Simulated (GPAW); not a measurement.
# Cost against accuracy in the optics of LiF (Griceite), part 2 of 2

Settings are changed, step by step, from a base run on LiF (Griceite).

GPAW 26.7.0; DFT, PBE, plane-wave PAW (GPAW data sets), scalar-relativistic, RPA, optical limit.

So far. Step 5 (Scissors of 3 eV): ε∞ goes from 1.93 to 1.79, at about the same cost with the bands' step included (this step alone took 7 s, against 7.2 s). Step 6 (ALDA kernel): ε∞ goes from 1.93 to 1.97 and the main peak stays at 11.1 eV, at about the same cost with the bands' step included (this step alone took 7.7 s, against 7.2 s).

### 7. ALDA kernel with scissors of 0.5 eV (continued)

Level of this step: DFT, PBE, plane-wave PAW (GPAW data sets), scalar-relativistic, linear-response TDDFT with the ALDA kernel, optical limit (GPAW).

The Im ε has structure finer than the step of the table below, so its rows give means over 1 eV, whole bins alone (the curve runs from 0 to 14.0 eV). Peaks (eV: height): base run 11.1: 2.51; ALDA kernel with scissors of 0.5 eV 11.6: 2.51.

The runs together. The Im ε by photon energy; means over each step:

| photon energy (eV) | base run | ALDA kernel with scissors of 0.5 eV |
| --- | --- | --- |
| 1 | 0.00103 | 9.5e-4 |
| 2 | 0.00214 | 0.00196 |
| 3 | 0.00343 | 0.00313 |
| 4 | 0.00507 | 0.00456 |
| 5 | 0.00734 | 0.00648 |
| 6 | 0.0108 | 0.00927 |
| 7 | 0.0171 | 0.0139 |
| 8 | 0.0324 | 0.0232 |
| 9 | 0.212 | 0.0597 |
| 10 | 0.843 | 0.515 |
| 11 | 1.95 | 1.28 |
| 12 | 1.96 | 2.26 |
| 13 | 1.38 | 1.69 |

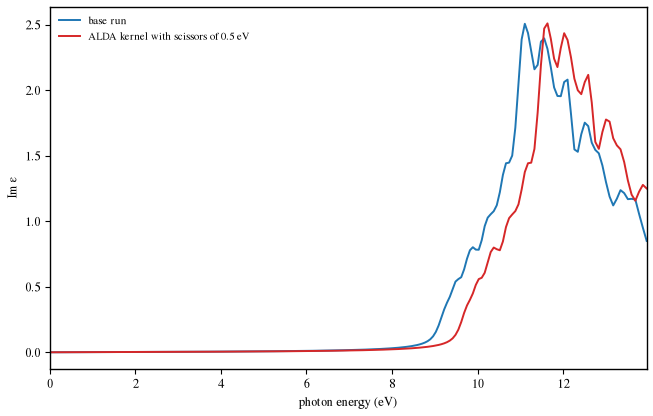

Im ε, plotted against photon energy.

ε∞ goes from 1.93 to 1.94 and the main peak goes from 11.1 to 11.6 eV, at about the same cost with the bands' step included (this step alone took 7.5 s, against 7.2 s). Kernel and scissors change together here, so their effects are mixed.

### 8. ALDA kernel with scissors of 1 eV

Contents of df.py:

```python
from gpaw.response.df import DielectricFunction

df = DielectricFunction('full.gpw', frequencies={'type': 'nonlinear', 'domega0': 0.03, 'omega2': 8},
                        ecut=70,
                        eta=0.12,
                        nbands=17,
                        eshift=1,
                        txt='df.txt')
for direction in ['x']:
    df.get_dielectric_function(xc='ALDA', direction=direction, filename=f'df_{direction}.csv')
```

Started as:

```
$ OMP_NUM_THREADS=1 python df.py
```

Numbers of over 12 decimals in the logs are rounded to 6 here.

What it wrote:

```text
Using integrator: PointIntegrator
NonLinearFrequencyDescriptor(from 0.000 to 72.254 eV, 509 points)
Nonperiodic BCs:  [False False False]
Using integrator: PointIntegrator
NonLinearFrequencyDescriptor(from 0.000 to 72.254 eV, 509 points)
Nonperiodic BCs:  [False False False]

Calculating chi0 body with:
    Ground state adapter containing:
    Number of spins: 1
    Number of kpoints: 4913
    Number of irreducible kpoints: 165
    Number of completely occupied states: 4
    Number of partially occupied states: 4

    Linear response parametrization:
    q_c: [0.0, 0.0, 0.0]
[...]
Calculating chi0 optical extensions with:
    Ground state adapter containing:
    Number of spins: 1
    Number of kpoints: 4913
    Number of irreducible kpoints: 165
    Number of completely occupied states: 4
    Number of partially occupied states: 4

    Linear response parametrization:
    Number of frequency points: 509
    Planewave cutoff: 70.0
    Number of bands: 17
    Number of planewaves: 15
    Broadening (eta): 0.12
Integrating chi0 head and wings.

Symmetries of q_c:
    Direct symmetries (Uq -> q): 48
    Indirect symmetries (TUq -> q): 0
In total 48 allowed symmetries.

165 groups of equivalent kpoints. 96.641563% reduction.

Integral kind: spectral function wings
```

It took 7.6 s on 1 thread of Arm Neoverse N1, shared host; peak memory 0.23 GiB.

Read-outs, printed or worked out from the files:

| Quantity | Value |
| --- | --- |
| electronic dielectric constant ε∞, mean over x, y and z (by symmetry where fewer were run) | 1.909 |
| main peak of Im epsilon, first axis | 12.12 eV |

The Im ε has structure finer than the step of the table below, so its rows give means over 1 eV, whole bins alone (the curve runs from 0 to 14.0 eV). Peaks (eV: height): base run 11.1: 2.51; ALDA kernel with scissors of 1 eV 12.1: 2.52.

The runs together. The Im ε by photon energy; means over each step:

| photon energy (eV) | base run | ALDA kernel with scissors of 1 eV |
| --- | --- | --- |
| 1 | 0.00103 | 8.5e-4 |
| 2 | 0.00214 | 0.00175 |
| 3 | 0.00343 | 0.00278 |
| 4 | 0.00507 | 0.00402 |
| 5 | 0.00734 | 0.00563 |
| 6 | 0.0108 | 0.00789 |
| 7 | 0.0171 | 0.0114 |
| 8 | 0.0324 | 0.0177 |
| 9 | 0.212 | 0.0331 |
| 10 | 0.843 | 0.212 |
| 11 | 1.95 | 0.841 |
| 12 | 1.96 | 1.96 |
| 13 | 1.38 | 1.98 |

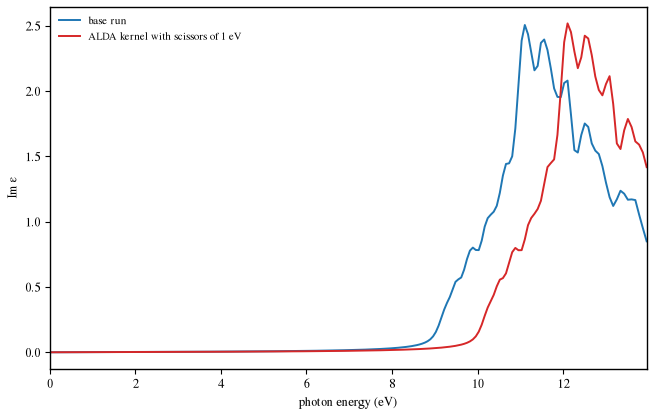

Im ε, plotted against photon energy.

ε∞ goes from 1.93 to 1.91 and the main peak goes from 11.1 to 12.1 eV, at about the same cost with the bands' step included (this step alone took 7.6 s, against 7.2 s). Kernel and scissors change together here, so their effects are mixed.

### 9. The ladder

Times include the step that made the bands; memory is that of the last step alone.

Times are for 1 thread of Arm Neoverse N1, shared host. The runs compared:

| no. | run | electronic dielectric constant ε∞, mean over x, y and z (by symmetry where fewer were run) | time | memory (GiB) |
| --- | --- | --- | --- | --- |
| 1 | dielectric function, RPA | 1.930 | 43 s | 0.18 |
| 2 | scissors of 2 eV | 1.829 | 43 s | 0.18 |
| 3 | scissors of 3 eV | 1.787 | 43 s | 0.18 |
| 4 | ALDA kernel | 1.965 | 44 s | 0.23 |
| 5 | ALDA kernel with scissors of 0.5 eV | 1.936 | 43 s | 0.23 |
| 6 | ALDA kernel with scissors of 1 eV | 1.909 | 43 s | 0.23 |

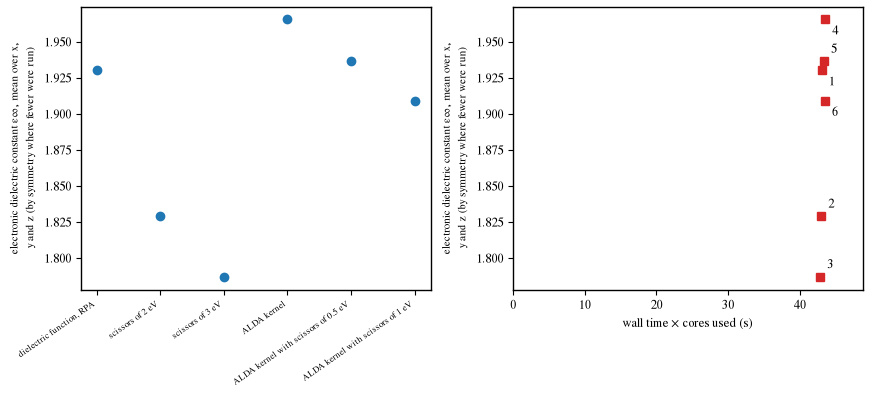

The series as plots; the last panel sets the first result against cost, with the runs numbered as in the table.

### 10. Outcome

```
electronic dielectric constant ε∞, mean over x, y and z (by symmetry where fewer were run) (RPA) : 1.93
main peak of Im epsilon, first axis                                                              : 11.1 eV
```

ε∞ moves most in “scissors of 3 eV” (-7 %), “scissors of 2 eV” (-5 %) and “ALDA kernel” (+2 %). It changes by under 1 % in “ALDA kernel with scissors of 0.5 eV”. On the mesh the gap is 9.07 eV and the least direct gap 9.07 eV. Across the runs of step 9 the electronic dielectric constant ε∞, mean over x, y and z (by symmetry where fewer were run) runs from 1.79 (scissors of 3 eV) to 1.97 (ALDA kernel). In the base spectrum excitons and phonon-assisted transitions are missing; PBE gaps are as a rule too small, which pulls the onset down and ε∞ up. The sum runs over mesh points, so small or evenly spaced maxima can still be ripples of the mesh. In this version of GPAW the matrix elements of the optical limit are incomplete, which can lower ε − 1 by up to a tenth where first-row anions or d states rule, and shift it by more in d metals.

[Machine, clock and banner lines and Python warnings are left out of the logs.]

[Logs are printed without paths, hosts, clocks, repeated set-up lines and the standing remarks that a program may print on its own settings, such as how far it seeks lower states.]

[Hosts, paths, dates, database ids (printed as entryN), source tags and the programs' standing remarks are cut or masked in the printed files.]
